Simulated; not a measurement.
# The substitutional impurity K_Al in Al2O3 (R-3c) at charge +1, part 2 of 2

One charge state (+1) of a substitutional impurity in Al2O3 (R-3c), run in a cell of 80 host atoms with 1 Al taken out and 1 K put in.

Plane-wave PAW DFT, PBEsol; relaxation and single points of a defect supercell at fixed charge in a uniform background.

So far: Set-up; Relaxing the atoms, PBEsol.

### 2. Relaxing the atoms, PBEsol (continued)

Level of this step: plane-wave PAW DFT, PBEsol; relaxation of all atoms of a defect supercell at fixed charge in a uniform background; PAW set soft_1.

Relaxation path:

| step | energy less that of the first step (eV) | largest force component (eV/Å) |
| --- | --- | --- |
| 1 | 0.0000 | 5.3551 |
| 2 | -4.4494 | 2.8872 |
| 3 | -6.7062 | 1.9006 |
| 4 | -7.0310 | 0.4277 |
| 5 | -7.1090 | 0.1373 |
| 6 | -7.0279 | 0.5435 |
| 7 | -7.1222 | 0.0720 |
| 8 | -7.1247 | 0.0441 |
| 9 | -7.1256 | 0.0125 |
| 10 | -7.1256 | 0.0125 |

Relaxation step 6 was tried and not accepted.

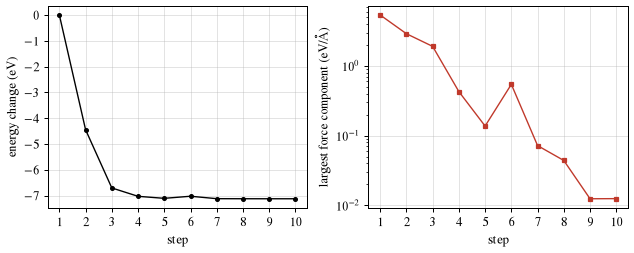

Energy and largest force along the relaxation.

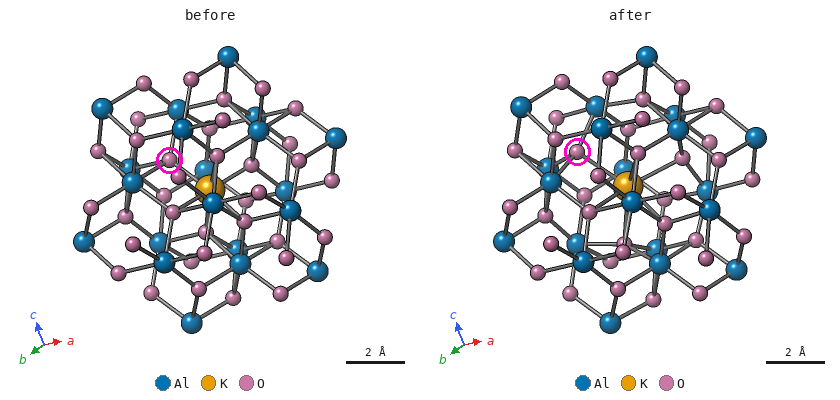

Before and after: the atoms that start within 5 Å of the centre. O20, which moves most, is ringed if it is among them.

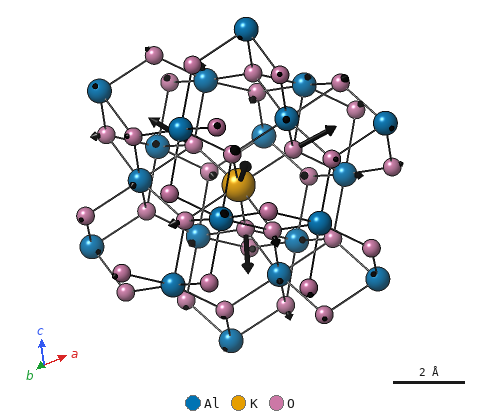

Displacements in the relaxation from the typed sites near the centre, exaggerated, the mean shift taken out; the longest in the cell stands for 0.49 Å.

The atoms that moved most (Å, from the sites as typed, ahead of the random displacement, the mean shift of all atoms taken out):

| atom | dx | dy | dz | length |
| --- | --- | --- | --- | --- |
| O20 | -0.280 | -0.395 | 0.037 | 0.486 |
| O49 | 0.466 | -0.035 | 0.033 | 0.469 |
| O26 | -0.192 | 0.413 | 0.034 | 0.457 |
| K2 | -0.007 | -0.024 | 0.456 | 0.456 |
| O18 | 0.090 | -0.057 | -0.104 | 0.148 |
| O25 | -0.090 | -0.041 | -0.096 | 0.138 |
| O47 | 0.009 | 0.097 | -0.095 | 0.136 |
| O76 | -0.079 | -0.046 | -0.068 | 0.114 |

The largest force component ends at 0.0125 eV/Å, within the tolerance of 0.02 eV/Å. The energy fell by 7.13 eV, counted from the randomly displaced start.

Neighbours of K2 at the end:

| atom | distance (Å) |
| --- | --- |
| O20 | 2.163 |
| O49 | 2.174 |
| O26 | 2.176 |
| O25 | 2.432 |
| O18 | 2.434 |
| O47 | 2.451 |
| Al33 | 2.944 |
| O57 | 2.946 |
| Al53 | 2.950 |
| O38 | 2.957 |
| Al63 | 2.971 |
| O65 | 2.976 |

### 3. Single point

The relaxed structure is kept and the sampling changed to a 2×2×2 shifted mesh. This run also reports how far each state near the gap is spread, and the spin density at the nuclei.

The sampling is now a 2×2×2 shifted mesh.

File qp1_M1.point/input.yaml:

```yaml
crystal:
  checkpoint: "../qp1_M1.relax.run"
  host: checkpoint
total_charge: 1
basis:
  ecutwfc: 420
  xc_grid: 2
hamiltonian:
  xc: pbesol
  pseudopotentials: { kind: paw, paw: { folder: soft_1 }, xc_functional: pbe }
kpoints:
  mp_grid: { grid: [2, 2, 2], shift: [0.5, 0.5, 0.5] }
magnetization:
  spin_polarized: true
  initial_magnetization: 1
  spin_locking: { lock_magnetization: hard }
scf:
  occupations: { method: fermi_dirac, width: 0.01 }
  max_iter: 60
output:
  forces: true
  eigenvalues: true
  charged_corrections:
    epsilon: [3.29, 3.29, 3.26]
    static_epsilon: [9.66, 9.66, 11.75]
    defect_position: [0.426023, 0.426023, 0.426023]
  eigenstates: { localisation: true }
  populations: true
  efg: {}
checkpoint:
  read: "../qp1_M1.relax.run"
  write: "../qp1_M1.point.run"
  compress: false
  write_wavefunctions: false
  write_every: 100000
```

Started as:

```bash
> dft run input.yaml --threads 4 --pin off --max-ram 7536MiB --backend cpu --events-out ev --progress --plain --runs-dir out
```

Numbers of over 12 decimals in the logs are rounded to 6 here.

The program printed:

```text
[...]
crystal.checkpoint: the structure is that of <dir>, a `relax` run, at its step 10: its result, under pbesol at a charge of 1 e; 80 atoms read, 0 with a starting moment; crystal.structure_sha256 for this input is
[...]
Crystal: 80 atoms, lattice volume = 684.717 Å³
Basis set: ecut = 420 eV, 13355 PW (Γ), exchange–correlation on 144×144×144 points (8 copies of the dense FFT grid, shifted against one another)
Bands: 275, of which v1, the nominal top of the filled ones, is band 195 counted from 1 (194 counted from 0)
Symmetry: 1 space group operations
[...]
k-points: 4 of 8 (time reversal used)
[...]
Starting moments: Σ|m| = 1 μB on 80 of 80 sites; this step starts from the density that it was given
[...]
SCF iter  13: F=-44819.576613 eV  HF=-44819.576613 eV  |F-HF|=1.09e-9  |Δ(HF+E_count)|=   8.24e-9  Δρ=7.48e-7 (↑4.78e-7 ↓7.48e-7)  dr2=3.50e-9  dr2_m=1.23e-9  M=1.000 μB ∫|m|=2.787 μB  ethr=2.57e-11  ⟨swp⟩=2.0  Hψ=4492  notcnv=0
SCF 1 converged in 13 iterations: F = -44819.576613 eV  dr2 = 3.50e-9
[...]
SCF converged after 13 iterations
Stability checked in part: among states of this total moment the steps that led to this state did not find it unstable. No probe was made; neither looks for a lower state of another moment (fixed_total_moment; see scf.lower_state_search)
Magnetization: 1.0000 μB (195.0000 up, 194.0000 down)
Absolute magnetization: 2.7922 μB (∫|ρ↑−ρ↓|, with the PAW one-centre terms)
[...]
Per-site moments (μB) at R_I (Å): [(-0.000388676, 0.782908), (0.028681, 0.892100), (-3.084612774362324e-5, 0.765925), [... 77 left out ...]
Free energy (F): -44819.576613 eV
[...]
Internal energy: -44819.576609 eV  (E = F + TS)
E sigma→0 (E₀):  -44819.576611 eV
Entropy (-TS):   -0.000003 eV (-0.000 meV/atom)
Fermi energy:    7.838881 (↑ 7.879970, ↓ 7.837125) eV
[...]
--- Forces (eV/Å), atoms counted from 1 ---
  atom   1  Al    -0.02433312     0.02935550     0.08618660
  atom   2  K      0.06663557     0.12834601    -0.11298053
  [... 15 atoms left out ...]
  atom  18  O     -0.07540526    -0.03628642    -0.04580443
  [... 1 atom left out ...]
  atom  20  O     -0.05747911     0.02134889     0.02736627
  [... 4 atoms left out ...]
  atom  25  O     -0.01683649    -0.00158315    -0.02677400
  atom  26  O      0.01194143     0.02695899     0.02387603
  [... 20 atoms left out ...]
  atom  47  O      0.04913136    -0.03506177    -0.02804232
  [... 1 atom left out ...]
  atom  49  O     -0.01779886    -0.08004790     0.01588994
  [... 3 atoms left out ...]
  atom  53  Al     0.05694253    -0.04776652    -0.02537235
  [... 9 atoms left out ...]
  atom  63  Al     0.03943635     0.01942943    -0.10399755
  [... 17 atoms left out ...]
  max |Σ_I F_I| component: 2.93e-5 eV/Å
--- PAW observables at the nuclei: V_zz in 10²¹ V/m², potentials from the cell's mean, atoms counted from 1 ---
  atom   1  Al V_zz =    +0.389038   η = 0.1096   by run symmetry: allowed
            electrostatic potential = -1231.964199 V   contact ρ = 10081.418041 e/Å³   contact ρ_s (e/Å³): all electrons -0.020798, valence -0.021205
  atom   2  K  V_zz =    +1.335768   η = 0.8985   by run symmetry: allowed
[...]
atom  18  O  V_zz =    +2.685870   η = 0.6773   by run symmetry: allowed
[...]
atom  20  O  V_zz =    +8.622929   η = 0.4089   by run symmetry: allowed
[...]
atom  25  O  V_zz =    +2.552672   η = 0.6400   by run symmetry: allowed
[...]
atom  26  O  V_zz =    +7.937792   η = 0.4556   by run symmetry: allowed
[...]
atom  47  O  V_zz =    +2.789626   η = 0.8347   by run symmetry: allowed
[...]
atom  49  O  V_zz =    +8.102488   η = 0.4449   by run symmetry: allowed
[...]
atom  53  Al V_zz =    +0.901528   η = 0.3743   by run symmetry: allowed
[...]
atom  63  Al V_zz =    +0.883275   η = 0.3789   by run symmetry: allowed
[...]
F Makov-Payne    = n/a  (the rows are of the electrons' constant alone; dft place-levels tells what screens the charge)
[...]
--- Band table (eV; the first three rows and the last of 8) ---
[...]
[... further k-points left out ...]
--- Löwdin populations: 80 sites ---
  site symbol       q [e]    m [muB]
     0     Al      1.7622    -0.0026
     1      K      7.9909     0.0239
  [... 15 atoms left out ...]
    17      O      6.7664     0.1164
  [... 1 atom left out ...]
    19      O      6.6286    -0.4404
  [... 4 atoms left out ...]
    24      O      6.7615     0.1358
    25      O      6.6384     0.4420
  [... 20 atoms left out ...]
    46      O      6.7703    -0.0913
  [... 1 atom left out ...]
    48      O      6.6348     0.4477
  [... 3 atoms left out ...]
    52     Al      1.7460    -0.0105
  [... 9 atoms left out ...]
    62     Al      1.7459    -0.0062
  [... 17 atoms left out ...]
  spilling = 0.007842 (of n_electrons = 389.000000)
```

Run time: 3.2 min. Hardware: 4 threads of Arm Neoverse V1, shared host; peak memory 4 GiB; 12 min of CPU time.

In the SCF lines HF is the Harris–Foulkes energy and dr2 the Hartree energy of the density residual, in eV; the loop may stop once dr2 is under the threshold and the program's other checks hold. Hψ counts applications of the Hamiltonian.

Under PBEsol at a 2×2×2 shifted mesh the largest force component on this structure is 0.13 eV/Å, so it isn't at rest in these settings.

States next to the filling edge at the first k-point, on the run's own zero (eigenstates.tsv). The participation number counts the atoms that a state is spread over, of 80; bands count from 0.

| spin | band | energy (eV) | occupation | participation | largest share on | share |
| --- | --- | --- | --- | --- | --- | --- |
| down | 188 | 7.357 | 1.00 | 35.7 | O67 | 0.07 |
| down | 189 | 7.428 | 1.00 | 33.9 | O10 | 0.08 |
| down | 190 | 7.463 | 1.00 | 34.1 | O6 | 0.07 |
| down | 191 | 7.637 | 1.00 | 16.5 | O47 | 0.19 |
| down | 192 | 7.684 | 1.00 | 11.8 | O25 | 0.20 |
| down | 193 | 7.728 | 1.00 | 8.7 | O18 | 0.30 |
| down | 194 | 7.986 | 0.00 | 12.1 | O26 | 0.17 |
| down | 195 | 8.241 | 0.00 | 7.2 | O49 | 0.23 |
| down | 196 | 14.054 | 0.00 | 77.2 | O57 | 0.02 |
| down | 197 | 15.514 | 0.00 | 77.4 | O16 | 0.02 |
| down | 198 | 16.442 | 0.00 | 61.6 | K2 | 0.03 |
| up | 189 | 7.345 | 1.00 | 39.3 | O58 | 0.06 |
| up | 190 | 7.405 | 1.00 | 32.8 | O6 | 0.08 |
| up | 191 | 7.485 | 1.00 | 37.4 | O9 | 0.07 |
| up | 192 | 7.599 | 1.00 | 12.0 | O25 | 0.23 |
| up | 193 | 7.646 | 1.00 | 15.1 | O18 | 0.19 |
| up | 194 | 7.723 | 1.00 | 7.5 | O47 | 0.34 |
| up | 195 | 8.121 | 0.00 | 4.8 | O20 | 0.38 |
| up | 196 | 14.043 | 0.00 | 77.2 | O57 | 0.02 |
| up | 197 | 15.503 | 0.00 | 77.4 | O16 | 0.02 |
| up | 198 | 16.436 | 0.00 | 61.5 | K2 | 0.03 |
| up | 199 | 16.559 | 0.00 | 44.1 | K2 | 0.06 |

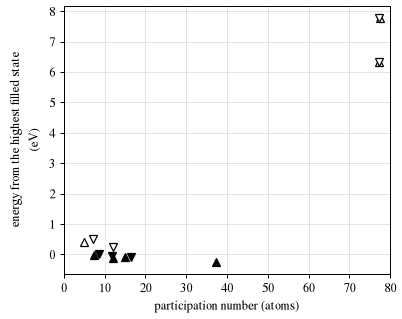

States next to the filling edge at the first k-point: energy against spread. Filled marks are occupied, open marks empty; triangles up and down are the spins.

Under PBEsol at the first k-point of a 2×2×2 shifted mesh, the highest filled state is spin down, spread over 9 of 80 atoms, and the lowest empty one, 0.26 eV above it, is spin down, spread over 12 of 80 atoms.

Löwdin populations of the atoms near the centre, and their excess over far atoms of the same element, which can also hold differences between inequivalent host sites (the log counts sites from 0):

| atom | distance from the centre (Å) | electrons | excess |
| --- | --- | --- | --- |
| K2 | 0.46 | 7.991 | - |
| O47 | 2.10 | 6.770 | 0.004 |
| O25 | 2.10 | 6.761 | -0.005 |
| O18 | 2.11 | 6.766 | 0.000 |
| O26 | 2.29 | 6.638 | -0.128 |
| O49 | 2.30 | 6.635 | -0.132 |
| O20 | 2.32 | 6.629 | -0.138 |
| Al1 | 2.55 | 1.762 | 0.028 |

The largest moments in the atoms' spheres: O49 0.37, O20 -0.36, O26 0.36, O80 0.20, O79 0.18, O76 -0.18 μB.

From the caveats of place-levels on the PBEsol run of this state at a 2×2×2 shifted mesh, each cut to its opening words:

- charge +1 (1 μB): it parts from the run at its places by a charge that spreads by about 2.1 Å along one vector (1.4 Å or more is wide), by its potential at epsilon [3.29, 3.29, [...]
- charge +1 (1 μB): its alignment with the host at atomic sites is doubtful: the mean over the far sites moves by -0.0701 eV from their farther parts to their nearer, more than [...]
- charge +1 (1 μB): the far atoms show a dipole or second moment of the defect's charge, for which the correction takes or leaves out 0.3 eV: further moments aren't read, and the [...]
- charge +1 (1 μB): its displacements don't fall off away from the defect: farther atoms stand 0.02 Å off the host's places

### 4. Results

| Property | Result |
| --- | --- |
| charge | +1 |
| total moment | 1.00 μB, locked in the input |
| energy gained in the first finished relaxation of this state as set up | 7.13 eV, from the randomly displaced start |
| largest displacement from the ideal sites | 0.49 Å |
| neighbours of K2 | O 2.16, O 2.17, O 2.18, O 2.43, O 2.43, O 2.45 Å |
| correction by place-levels, image charge and alignment (PBEsol) | 0.23 eV |
| move of K2 off its site | 0.46 Å |
| highest filled state at the first k-point | spin down, spread over 9 of 80 atoms |
| lowest empty state at the first k-point | 0.26 eV above it, spin down, spread over 12 of 80 atoms |
| largest moment in an atom's sphere | 0.37 μB on O49; 2 others come within a tenth of that |

In words: At charge +1 the cell relaxes by 7.13 eV from its start (a figure that depends in part on that start) in its first finished relaxation; after the last one (PBEsol) atoms stand up to 0.49 Å from the ideal sites; at the first k-point the highest filled state is spread over 9 of 80 atoms and the lowest empty one lies 0.26 eV above it. place-levels (PBEsol) holds charge +1 at 3 μB (lowest) and 1 μB (0.00 eV over the lowest), and puts (+1/0) at 0.21 eV above the valence top, with a gap of 6.04 eV. The energy fell by 7.126 eV from the randomly displaced start; against the sites as typed, O20 ends farthest off, by 0.49 Å, once the mean shift is taken out. What this leaves open: PBEsol makes the gap too small and tends to spread out bound carriers; force components of up to 0.13 eV/Å remain in a run at the final settings.

[Logs are printed without paths, hosts, clocks, repeated set-up lines and the standing remarks that a program may print on its own settings, such as how far it seeks lower states.]

[Hosts, paths, dates, database ids (printed as entryN), source tags and the programs' standing remarks are cut or masked in the printed files.]

[A defect's name tells the site on which it was built; relaxed atoms can leave that site.]

[For some hosts the program warned that the k-mesh of the response run may be too coarse for force constants and the static dielectric constant; such warnings are not shown here.]
